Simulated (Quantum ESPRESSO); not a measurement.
**GaAs (F-43m): phonons against volume**

Which modes of GaAs drive its thermal expansion?

Measurements to reproduce:
- volume expansion coefficient 16.2 1e-6/K, heat capacity C_P per formula unit 46.8 J/mol/K and bulk modulus 74.8 GPa near room temperature (given in “High-Throughput Prediction of Finite-Temperature Properties using the Quasi-Harmonic Approximation”, 2016, arXiv:1603.06924)

Calculated with Quantum ESPRESSO 7.5; DFT LDA, scalar-relativistic, plane waves, GBRV ultrasoft pseudopotentials.

## 1. The structure

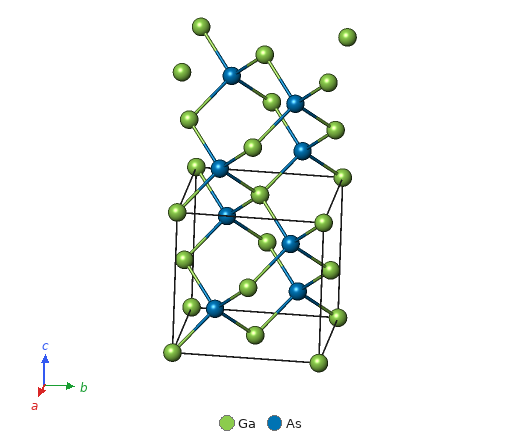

The cell as given, slightly off an axis (gallium green, arsenic blue). 1×1×2 cells are drawn. This picture shows the conventional cell, with its axes. Bonds to atoms that aren't drawn are left out. Some periodic images of atoms are drawn too.

Coordinates:

```cif
data_structure
_symmetry_space_group_name_H-M 'F-43m'
_symmetry_Int_Tables_number 216
_cell_length_a 5.6537
_cell_length_b 5.6537
_cell_length_c 5.6537
_cell_angle_alpha 90.000
_cell_angle_beta 90.000
_cell_angle_gamma 90.000
_cell_volume 180.72
loop_
_atom_site_label
_atom_site_type_symbol
_atom_site_symmetry_multiplicity
_atom_site_Wyckoff_symbol
_atom_site_fract_x
_atom_site_fract_y
_atom_site_fract_z
_atom_site_occupancy
Ga1 Ga 4 a 0.00000 0.00000 0.00000 1
As1 As 4 d 0.25000 0.25000 0.75000 1
```

## 2. A first coarse run

A cheap single point shows whether the cell is a metal or an insulator and how far it is from rest; that sets the k-mesh and the occupations of what follows.

The input, probe.in:

```
&CONTROL
  calculation = 'scf'
  prefix      = 'x'
  outdir      = './tmp'
  pseudo_dir  = './pseudo'
  tprnfor     = .true.
  tstress     = .true.
  verbosity   = 'high'
/
&SYSTEM
  ibrav       = 0
  nat         = 2
  ntyp        = 2
  ecutwfc     = 45.0
  ecutrho     = 270.0
  occupations = 'smearing'
  smearing    = 'gaussian'
  degauss     = 0.01
/
&ELECTRONS
  conv_thr         = 1.0d-07
  mixing_beta      = 0.7
  electron_maxstep = 100
/
ATOMIC_SPECIES
 Ga     69.7230  Ga.upf
 As     74.9216  As.upf
CELL_PARAMETERS angstrom
     0.000000000    2.826850000    2.826850000
     2.826850000    0.000000000    2.826850000
     2.826850000    2.826850000    0.000000000
ATOMIC_POSITIONS crystal
 Ga     0.000000000   0.000000000   0.000000000
 As     0.250000000   0.250000000   0.250000000
K_POINTS automatic
 6 6 6 0 0 0
```

Launch:

```sh
$ OMP_NUM_THREADS=1 mpirun -n 4 pw.x -nk 4 -in probe.in > probe.out
```

The program printed:

```text
Program PWSCF v.7.5

     This program is part of the open-source Quantum ESPRESSO suite
     for quantum simulation of materials; please cite
         "P. Giannozzi et al., J. Phys.:Condens. Matter 21 395502 (2009);
         "P. Giannozzi et al., J. Phys.:Condens. Matter 29 465901 (2017);
         "P. Giannozzi et al., J. Chem. Phys. 152 154105 (2020);
     in publications or presentations arising from this work. More details at

     Message from routine setup:
     using ibrav=0 with symmetry is DISCOURAGED, use correct ibrav instead

     G-vector sticks info
     --------------------
     sticks:   dense  smooth     PW     G-vecs:    dense   smooth      PW
     Sum        1069     703    211                22995    12387    2109

     Using Slab Decomposition

     bravais-lattice index     =            0
     lattice parameter (alat)  =       7.5547  a.u.
     unit-cell volume          =     304.8842 (a.u.)^3
     number of atoms/cell      =            2
     number of atomic types    =            2
     number of electrons       =        24.00
     number of Kohn-Sham states=           16
     kinetic-energy cutoff     =      45.0000  Ry
     charge density cutoff     =     270.0000  Ry
     scf convergence threshold =      1.0E-07
     mixing beta               =       0.7000
     number of iterations used =            8  plain     mixing
     Exchange-correlation= SLA  PZ   NOGX NOGC
                           (   1   1   0   0   0   0   0)

     celldm(1)=   7.554690  celldm(2)=   0.000000  celldm(3)=   0.000000
     celldm(4)=   0.000000  celldm(5)=   0.000000  celldm(6)=   0.000000

     crystal axes: (cart. coord. in units of alat)
               a(1) = (   0.000000   0.707107   0.707107 )
               a(2) = (   0.707107   0.000000   0.707107 )
               a(3) = (   0.707107   0.707107   0.000000 )

     reciprocal axes: (cart. coord. in units 2 pi/alat)
               b(1) = ( -0.707107  0.707107  0.707107 )
               b(2) = (  0.707107 -0.707107  0.707107 )
               b(3) = (  0.707107  0.707107 -0.707107 )

     PseudoPot. # 1 for Ga read from file:
     ./pseudo/Ga.upf
     Pseudo is Ultrasoft + core correction, Zval = 19.0
     Using radial grid of  871 points,  6 beta functions with:
                l(1) =   0
                l(2) =   0
                l(3) =   1
                l(4) =   1
                l(5) =   2
                l(6) =   2
     Q(r) pseudized with  8 coefficients,  rinner =    1.250   1.250   1.250
                                                       1.250   1.250

     PseudoPot. # 2 for As read from file:
     ./pseudo/As.upf
     Pseudo is Ultrasoft + core correction, Zval =  5.0
     Using radial grid of  875 points,  6 beta functions with:
                l(1) =   0
                l(2) =   0
                l(3) =   1
                l(4) =   1
                l(5) =   2
                l(6) =   2
     Q(r) pseudized with  8 coefficients,  rinner =    1.300   1.300   1.300
                                                       1.300   1.300

     atomic species   valence    mass     pseudopotential
     Ga               19.00    69.72300     Ga( 1.00)
     As                5.00    74.92160     As( 1.00)

     24 Sym. Ops. (no inversion) found

                                    s                        frac. trans.

      isym =  1     identity

 cryst.   s( 1) = (     1          0          0      )
                  (     0          1          0      )
                  (     0          0          1      )

 cart.    s( 1) = (  1.0000000 -0.0000000  0.0000000 )
                  ( -0.0000000  1.0000000  0.0000000 )
                  ( -0.0000000  0.0000000  1.0000000 )

      isym =  2     180 deg rotation - cart. axis [0,0,1]

 cryst.   s( 2) = (     0          1         -1      )
                  (     1          0         -1      )
                  (     0          0         -1      )

 cart.    s( 2) = ( -1.0000000  0.0000000  0.0000000 )
                  (  0.0000000 -1.0000000  0.0000000 )
                  (  0.0000000 -0.0000000  1.0000000 )

      isym =  3     180 deg rotation - cart. axis [0,1,0]

 cryst.   s( 3) = (     0         -1          1      )
                  (     0         -1          0      )
                  (     1         -1          0      )

 cart.    s( 3) = ( -1.0000000 -0.0000000 -0.0000000 )
                  (  0.0000000  1.0000000 -0.0000000 )
                  (  0.0000000  0.0000000 -1.0000000 )

      isym =  4     180 deg rotation - cart. axis [1,0,0]

 cryst.   s( 4) = (    -1          0          0      )
                  (    -1          0          1      )
                  (    -1          1          0      )

 cart.    s( 4) = (  1.0000000  0.0000000 -0.0000000 )
                  ( -0.0000000 -1.0000000 -0.0000000 )
                  ( -0.0000000 -0.0000000 -1.0000000 )

      isym =  5     120 deg rotation - cart. axis [-1,-1,-1]

 cryst.   s( 5) = (     0          0          1      )
[...]
cart.    s( 5) = (  0.0000000  1.0000000 -0.0000000 )
[...]
isym =  6     120 deg rotation - cart. axis [-1,1,1]

 cryst.   s( 6) = (     1         -1          0      )
[...]
cart.    s( 6) = ( -0.0000000 -1.0000000 -0.0000000 )
[...]
isym =  7     120 deg rotation - cart. axis [1,1,-1]

 cryst.   s( 7) = (    -1          1          0      )
[...]
cart.    s( 7) = ( -0.0000000  1.0000000  0.0000000 )
[...]
isym =  8     120 deg rotation - cart. axis [1,-1,1]

 cryst.   s( 8) = (     0          0         -1      )
[...]
cart.    s( 8) = (  0.0000000 -1.0000000  0.0000000 )
[...]
isym =  9     120 deg rotation - cart. axis [1,1,1]

 cryst.   s( 9) = (     0          1          0      )
[...]
cart.    s( 9) = ( -0.0000000  0.0000000  1.0000000 )
[...]
isym = 10     120 deg rotation - cart. axis [-1,1,-1]

 cryst.   s(10) = (    -1          0          1      )
[...]
cart.    s(10) = (  0.0000000 -0.0000000  1.0000000 )
[...]
isym = 11     120 deg rotation - cart. axis [1,-1,-1]

 cryst.   s(11) = (     1          0         -1      )
[...]
cart.    s(11) = (  0.0000000  0.0000000 -1.0000000 )
[...]
isym = 12     120 deg rotation - cart. axis [-1,-1,1]

 cryst.   s(12) = (     0         -1          0      )
[...]
-86.9815 -86.9811 -86.9811  -7.8886  -7.8599  -7.8599  -7.7862  -7.7862
    -5.4876   4.1949   6.5990   6.5990   8.4639  11.2084  11.2084  11.5535

     occupation numbers
     1.0000   1.0000   1.0000   1.0000   1.0000   1.0000   1.0000   1.0000
     1.0000   1.0000   1.0000   1.0000   0.0000   0.0000   0.0000   0.0000

          k = 0.2357 0.2357-0.2357 (  1540 PWs)   bands (ev):

   -86.9817 -86.9811 -86.9811  -7.9282  -7.8500  -7.8500  -7.7844  -7.7844
    -4.6593   1.5348   6.0512   6.0512   8.0395  11.6266  11.6266  14.0772

     occupation numbers
     1.0000   1.0000   1.0000   1.0000   1.0000   1.0000   1.0000   1.0000
     1.0000   1.0000   1.0000   1.0000   0.0000   0.0000   0.0000   0.0000

          k =-0.3536-0.3536 0.3536 (  1538 PWs)   bands (ev):

   -86.9814 -86.9812 -86.9812  -7.9459  -7.8464  -7.8464  -7.7821  -7.7821
    -4.0414   0.2754   5.8361   5.8361   7.8195  11.5651  11.5651  14.5692

     occupation numbers
     1.0000   1.0000   1.0000   1.0000   1.0000   1.0000   1.0000   1.0000
     1.0000   1.0000   1.0000   1.0000   0.0000   0.0000   0.0000   0.0000

          k = 0.2357 0.0000-0.0000 (  1531 PWs)   bands (ev):

[...]
occupation numbers
[...]
k = 0.3536 0.1179-0.1179 (  1549 PWs)   bands (ev):

[...]
occupation numbers
[...]
k =-0.2357-0.4714 0.4714 (  1555 PWs)   bands (ev):

[...]
occupation numbers
[...]
k =-0.1179-0.3536 0.3536 (  1557 PWs)   bands (ev):

[...]
occupation numbers
[...]
k = 0.0000-0.2357 0.2357 (  1558 PWs)   bands (ev):

[...]
occupation numbers
[...]
k = 0.4714 0.0000-0.0000 (  1580 PWs)   bands (ev):

[...]
occupation numbers
[...]
k =-0.1179-0.5893 0.5893 (  1567 PWs)   bands (ev):

[...]
occupation numbers
[...]
k =-0.0000-0.4714 0.4714 (  1550 PWs)   bands (ev):

[...]
occupation numbers
[...]
k =-0.7071 0.0000 0.0000 (  1588 PWs)   bands (ev):

[...]
occupation numbers
[...]
k =-0.2357-0.4714 0.7071 (  1564 PWs)   bands (ev):

[...]
occupation numbers
[...]
k =-0.1179-0.3536 0.5893 (  1556 PWs)   bands (ev):

   -86.9816 -86.9815 -86.9814  -7.9592  -7.8382  -7.8266  -7.7941  -7.7822
    -3.4906   0.4128   3.2873   4.5045  10.4898  11.2389  13.0966  14.2994

     occupation numbers
     1.0000   1.0000   1.0000   1.0000   1.0000   1.0000   1.0000   1.0000
     1.0000   1.0000   1.0000   1.0000   0.0000   0.0000   0.0000   0.0000

          k =-0.7071 0.2357 0.0000 (  1558 PWs)   bands (ev):

   -86.9817 -86.9816 -86.9813  -7.9682  -7.8300  -7.8204  -7.8012  -7.7786
    -3.2573   0.2211   3.6114   3.7507  10.1504  10.3375  14.0016  14.3003

     occupation numbers
     1.0000   1.0000   1.0000   1.0000   1.0000   1.0000   1.0000   1.0000
     1.0000   1.0000   1.0000   1.0000   0.0000   0.0000   0.0000   0.0000

     the Fermi energy is     7.1529 ev

!    total energy              =    -454.82399054 Ry
     estimated scf accuracy    <       0.00000006 Ry
     smearing contrib. (-TS)   =      -0.00002924 Ry
     internal energy E=F+TS    =    -454.82396130 Ry

     The total energy is F=E-TS. E is the sum of the following terms:
     one-electron contribution =    -407.25003257 Ry
     hartree contribution      =     211.21221222 Ry
     xc contribution           =     -78.87837574 Ry
     ewald contribution        =    -179.90776521 Ry

     convergence has been achieved in  10 iterations

     Forces acting on atoms (cartesian axes, Ry/au):

     atom    1 type  1   force =     0.00000000    0.00000000   -0.00000000
     atom    2 type  2   force =     0.00000000    0.00000000    0.00000000
     The non-local contrib.  to forces
     atom    1 type  1   force =     0.00000000    0.00000000   -0.00000000
     atom    2 type  2   force =     0.00000000    0.00000000    0.00000000
     The ionic contribution  to forces
     atom    1 type  1   force =    -0.00000000   -0.00000000   -0.00000000
     atom    2 type  2   force =    -0.00000000   -0.00000000   -0.00000000
     The local contribution  to forces
     atom    1 type  1   force =     0.00000000    0.00000000    0.00000000
     atom    2 type  2   force =    -0.00000000    0.00000000   -0.00000000
     The core correction contribution to forces
     atom    1 type  1   force =    -0.00000000   -0.00000000    0.00000000
     atom    2 type  2   force =     0.00000000    0.00000000    0.00000000
     The Hubbard contrib.    to forces
     atom    1 type  1   force =     0.00000000    0.00000000    0.00000000
     atom    2 type  2   force =     0.00000000    0.00000000    0.00000000
     The SCF correction term to forces
     atom    1 type  1   force =    -0.00000000    0.00000000   -0.00000000
     atom    2 type  2   force =     0.00000000   -0.00000000   -0.00000000

     Total force =     0.000000     Total SCF correction =     0.000000

     Computing stress (Cartesian axis) and pressure

          total   stress  (Ry/bohr**3)                   (kbar)     P=      -24.67
  -0.00016770  -0.00000000   0.00000000          -24.67       -0.00        0.00
  -0.00000000  -0.00016770  -0.00000000           -0.00      -24.67       -0.00
   0.00000000  -0.00000000  -0.00016770            0.00       -0.00      -24.67

     kinetic stress (kbar)   8799.53      0.00      0.00
                                0.00   8799.53     -0.00
                                0.00     -0.00   8799.53

     local   stress (kbar)  -8063.43     -0.00      0.00
                               -0.00  -8063.43     -0.00
                                0.00     -0.00  -8063.43

     nonloc. stress (kbar)   1475.58     -0.00     -0.00
                               -0.00   1475.58      0.00
                               -0.00      0.00   1475.58

     hartree stress (kbar)  33969.61      0.00     -0.00
                                0.00  33969.61      0.00
                               -0.00      0.00  33969.61

     exc-cor stress (kbar)   9916.83      0.00      0.00
                                0.00   9916.83      0.00
                                0.00      0.00   9916.83

     corecor stress (kbar) -17187.93     -0.00     -0.00
                               -0.00 -17187.93      0.00
                               -0.00      0.00 -17187.93

     ewald   stress (kbar) -28934.86      0.00      0.00
                                0.00 -28934.86      0.00
                                0.00      0.00 -28934.86

     hubbard stress (kbar)      0.00      0.00      0.00
                                0.00      0.00      0.00
                                0.00      0.00      0.00

     DFT-D   stress (kbar)      0.00      0.00      0.00
[...]
XDM     stress (kbar)      0.00      0.00      0.00
[...]
dft-nl  stress (kbar)      0.00      0.00      0.00
                                0.00      0.00      0.00
                                0.00      0.00      0.00

     TS-vdW  stress (kbar)      0.00      0.00      0.00
                                0.00      0.00      0.00
                                0.00      0.00      0.00

     MDB     stress (kbar)      0.00      0.00      0.00
                                0.00      0.00      0.00
                                0.00      0.00      0.00

     3D-RISM stress (kbar)      0.00      0.00      0.00
                                0.00      0.00      0.00
                                0.00      0.00      0.00

     Writing all to output data dir ./tmp/x.save/ :
     XML data file, charge density, pseudopotentials, collected wavefunctions

   JOB DONE.
```

Wall time 4.7 s (4 MPI ranks of Intel Xeon Platinum 8488C (Sapphire Rapids), shared host).

Numbers from this step:

```yaml
volume_per_atom: 22.59 Å³
pressure: -2.467 GPa
gap_on_the_k_mesh: 0.2850 eV
```

The start is under -2.5 GPa at this level and looks like an insulator or semiconductor on this mesh.

[end of part 1 of 6]

[Logs are printed without paths, hosts, clocks, repeated set-up lines and the standing remarks that a program may print on its own settings, such as how far it seeks lower states.]

[Hosts, paths, dates, database ids (printed as entryN), source tags and the programs' standing remarks are cut or masked in the printed files.]

[A step with changed settings may run another functional than the one named; its input shows which.]

[Of the runs on displaced cells, only some may be shown.]
